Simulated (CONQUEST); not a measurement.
# Converge calculation of MoS₂

The run: converge calculation of MoS₂ (6 atoms in the cell). Method and program: Kohn-Sham DFT of a periodic cell, PBE, PseudoDojo NC PBE, no spin polarisation (CONQUEST 1.3).

The structure derives from a Materials Project entry. It belongs to a series of runs on one base structure; here: scf_tolerance = 1e-05.

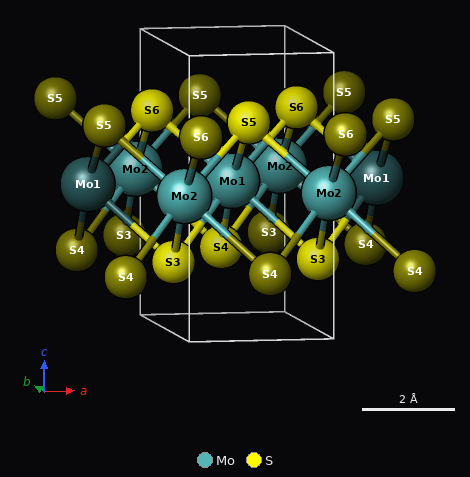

Fig. 1: The structure as given in the input (ball-and-stick view of the cell of the calculation, seen slightly off an axis; neighbours outside the cell are drawn fainter; atoms are numbered from 1 in the order of the input). Near neighbours in the crystal (not all of them lie inside the picture): Mo has 6 S at 2.34 to 2.58 Å; S has 3 Mo at 2.34 to 2.58 Å.

**Input file**
```
IO.Title MoS2
IO.Coordinates coords.dat
IO.FractionalAtomicCoords T
IO.Iprint 2
IO.Iprint_init 1
General.NumberOfSpecies 2
General.PseudopotentialType hamann
AtomMove.TypeOfRun static
AtomMove.FullStress T
Grid.GridCutoff 120
DM.SolutionMethod diagon
Diag.MPMesh T
Diag.GammaCentred T
Diag.MPMeshX 6
Diag.MPMeshY 4
Diag.MPMeshZ 3
Diag.kT 0.00183747
minE.SCTolerance 1e-05
SC.MaxIters 100
IO.AtomChargeOutput T
%block ChemicalSpeciesLabel
1 95.940 Mo
2 32.070 S
%endblock
```

Run on 1 thread of Intel Xeon (Granite Rapids), 128 GiB of memory available, shared host.

Launch command:
```bash
OMP_NUM_THREADS=1 Conquest
```

**The program's output**
```
Simulation cell dimensions:     6.0990 a0 x    10.5638 a0 x    11.9288 a0

      Atomic coordinates (a0)
         Atom         X         Y         Z  Species
            1    2.8640    5.3826    6.0750        1
            2    5.9135    0.1007    6.0750        1
            3    0.0235    3.5123    2.9537        2
            4    3.0730    8.7942    2.9537        2
            5    2.8411    1.6470    8.9167        2
            6    5.8906    6.9289    8.9167        2

         Monkhorst-Pack mesh:   6 x   4 x   3 gamma-centred
        This calculation includes non-local pseudopotentials,
         with a maximum core radius of      7.91802317

    Job title: MoS2
    Job to be run: static calculation

    Ground state search:
      Support functions represented with PAO basis
      1:1 PAO to SF mapping
      Non-spin-polarised electrons
      Solving for the K matrix using diagonalisation
      Using Fermi-Dirac smearing

    Integration grid size:     32 x   60 x   60

    Integration grid spacing:  0.191 a0 x 0.176 a0 x 0.199 a0

    Number of species:  2
    --------------------------------------------------------
    |   #  mass (au)  Charge (e)  SF Rad (a0)  NSF  Label  |
    --------------------------------------------------------
    |   1     95.940      14.000        8.151   19  Mo     |
    |   2     32.070       6.000        6.362   13  S      |
    --------------------------------------------------------
          SCF tolerance:                 0.00001000
          SCF iterations:               100

    The functional used will be GGA PBE96

           radial cut-off to be used is taken to be max PAO cut-off radius for this species:    7.918023

           greatest ang. mom. for making density from PAOs:  2

           radial cut-off to be used is taken to be max PAO cut-off radius for this species:    6.083497

           greatest ang. mom. for making density from PAOs:  2
    Minimum blocs/proc is     1800. Maximum blocs/proc is     1800
    set_atom_dens: In set_atomic_density, electrons :      52.000000000000
 matrix_size & matrix_size_padH =           90          90

    Screened ion int: energy:    -144.864158069167 Ha

    new_SC_potl: Starting.  Tolerance:  0.10000E-04

    PulayMixSC: Starting Pulay mixing, A_up =  0.500 A_dn =  0.500
    PulayMixSC: Spin non-polarised calculation.
          Harris-Foulkes Energy            :      -184.909026026542506 Ha
          GroundState Energy (E-(1/2)TS)   :      -184.909459499718253 Ha
          Free Energy (E-TS)               :      -184.909892972893971 Ha
          DFT Total Energy                 :      -184.208638503780719 Ha
          Total number of electrons        :        52.000000000000128
    PulayMixSC: Pulay iteration     1 residual:              0.53357E-02
          Harris-Foulkes Energy            :      -185.376392153051796 Ha
          GroundState Energy (E-(1/2)TS)   :      -185.377351925761076 Ha
          Free Energy (E-TS)               :      -185.378311698470355 Ha
          DFT Total Energy                 :      -179.960477809348504 Ha
          Total number of electrons        :        52.000020980914151
    PulayMixSC: Pulay iteration     2 residual:              0.11805E-01
          Harris-Foulkes Energy            :      -184.816369089054177 Ha
          GroundState Energy (E-(1/2)TS)   :      -184.816769496844728 Ha
          Free Energy (E-TS)               :      -184.817169904635307 Ha
          DFT Total Energy                 :      -184.479079526912017 Ha
          Total number of electrons        :        52.000023383487900
    PulayMixSC: Pulay iteration     3 residual:              0.30504E-02
          Harris-Foulkes Energy            :      -184.766926193446949 Ha
          GroundState Energy (E-(1/2)TS)   :      -184.767299198882000 Ha
          Free Energy (E-TS)               :      -184.767672204317023 Ha
          DFT Total Energy                 :      -184.758586840776275 Ha
          Total number of electrons        :        52.000034502096874
    PulayMixSC: Pulay iteration     4 residual:              0.76026E-03
          Harris-Foulkes Energy            :      -184.765243207107005 Ha
          GroundState Energy (E-(1/2)TS)   :      -184.765644519404560 Ha
          Free Energy (E-TS)               :      -184.766045831702115 Ha
          DFT Total Energy                 :      -184.762711539820913 Ha
          Total number of electrons        :        52.000040355976012
    PulayMixSC: Pulay iteration     5 residual:              0.32104E-03
          Harris-Foulkes Energy            :      -184.765088460334027 Ha
          GroundState Energy (E-(1/2)TS)   :      -184.765491017146587 Ha
          Free Energy (E-TS)               :      -184.765893573959147 Ha
          DFT Total Energy                 :      -184.763101402110522 Ha
          Total number of electrons        :        52.000043471117337
    PulayMixSC: Pulay iteration     6 residual:              0.20399E-03
          Harris-Foulkes Energy            :      -184.764707058125765 Ha
          GroundState Energy (E-(1/2)TS)   :      -184.765113830671822 Ha
          Free Energy (E-TS)               :      -184.765520603217908 Ha
          DFT Total Energy                 :      -184.764400171907937 Ha
          Total number of electrons        :        52.000043221059343
    PulayMixSC: Pulay iteration     7 residual:              0.89222E-04
          Harris-Foulkes Energy            :      -184.764669303073248 Ha
          GroundState Energy (E-(1/2)TS)   :      -184.765074577175284 Ha
          Free Energy (E-TS)               :      -184.765479851277320 Ha
          DFT Total Energy                 :      -184.764655386470338 Ha
          Total number of electrons        :        52.000043145336470
    PulayMixSC: Pulay iteration     8 residual:              0.20834E-04
          Harris-Foulkes Energy            :      -184.764666568471171 Ha
          GroundState Energy (E-(1/2)TS)   :      -184.765072184224238 Ha
          Free Energy (E-TS)               :      -184.765477799977333 Ha
          DFT Total Energy                 :      -184.764666458284125 Ha
          Total number of electrons        :        52.000043474738447
    PulayMixSC: Pulay iteration     9 residual:              0.44003E-05
    PulayMixSC: Reached SCF tolerance of  0.44003E-05 after      9 iterations
      | Number of electrons      =        52.000043
      |* band energy as 2Tr[K.H] =       -42.072520099128219 Ha
      |  screened ion-ion energy =      -144.864158069167217 Ha
      |  Ha correction           =         1.965354069523505 Ha
      |  XC correction           =         0.206800712452391 Ha
      | GS Energy as E-(1/2)TS   =      -184.765072184224238 Ha
      | Free Energy as E-TS      =      -184.765477799977333 Ha
      |* Harris-Foulkes energy   =      -184.764666568471171 Ha
      |* DFT total energy        =      -184.764666458284125 Ha
      |  estimated accuracy      =        -0.000000110187045 Ha

    force: Forces on atoms (Ha/a0)
    force:  Atom   X              Y              Z
    force:     1   0.0017890934  -0.0116782283  -0.0311230675
    force:     2   0.0017890934  -0.0116782283  -0.0311230675
    force:     3  -0.0084705723  -0.0004094833   0.0116322279
    force:     4  -0.0084705723  -0.0004094833   0.0116322279
    force:     5   0.0067398795   0.0122455287   0.0192364447
    force:     6   0.0067398795   0.0122455287   0.0192364447

    force: Maximum force :        0.03112307(Ha/a0) on atom         1 in z direction
    force: Force Residual:        0.02503913 Ha/a0
    force: Total stress:         -1.71181193    -0.77317960    -3.37183139 GPa
                            -0.77317960     0.55116032    -2.75910882
                            -3.37183139    -2.75910882    -1.50446705
    force: Average pressure:      0.88837288 GPa

    force: Finished force
    get_E_and_F: Change in energy during last step of electronic optimisation:  0.27346E-05

    BIBLIOGRAPHY: Please consider citing the following references in the conquest.bib file

    CONQUEST:         Bowler2002pt, Miyazaki2004, Nakata2020
    Basis:            Bowler2019
    DM:               Bowler:2006xr
    Pseudopotentials: Hamann2013, Bowler2019
    XC functional:    Perdew1996
```

**File coords.dat**
```
    6.0990240991     0.0000000000     0.0000000000
    0.0000000000    10.5638196143     0.0000000000
    0.0000000000     0.0000000000    11.9288459328
6
  0.4695810000   0.5095310000   0.5092730000 1 T T T
  0.9695810000   0.0095310000   0.5092730000 1 T T T
  0.0038540000   0.3324810000   0.2476140000 2 T T T
  0.5038540000   0.8324810000   0.2476140000 2 T T T
  0.4658220000   0.1559130000   0.7474890000 2 T T T
  0.9658220000   0.6559130000   0.7474890000 2 T T T
```

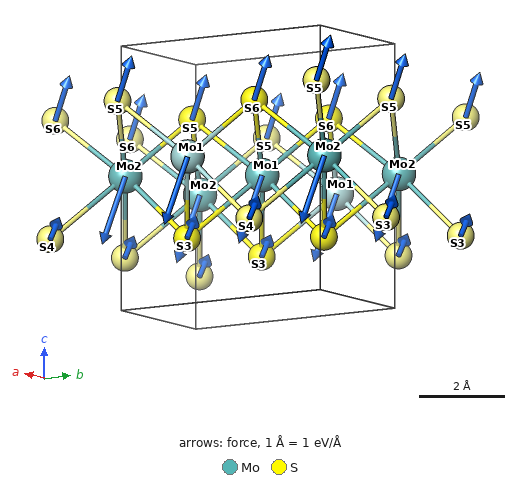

Fig. 2: Forces on the atoms as blue arrows (ball-and-stick view of the cell of the calculation, seen at an oblique angle; neighbours outside the cell are drawn fainter; atoms are numbered from 1 in the order of the input). The largest act on Mo1, Mo2 (1.71 eV/Å); S5, S6 (1.22 eV/Å); S3, S4 (0.74 eV/Å). The geometry is not a stationary point of this energy.

**Results in brief**

| quantity | value |
| --- | --- |
| outcome | converged |
| space group (tolerance 0.01 Å) | P1 (1) |
| electrons treated | 52 |
| free energy | −5027.7248 eV |
| Fermi energy of the self-consistent step | −4.938 eV |
| gap on the k-point mesh | none (metallic) |
| pressure | 0.89 GPa |
| largest force (length of the vector) | 1.712 eV/Å |
| wall time | 65 s |
| peak memory | 0.86 GiB |
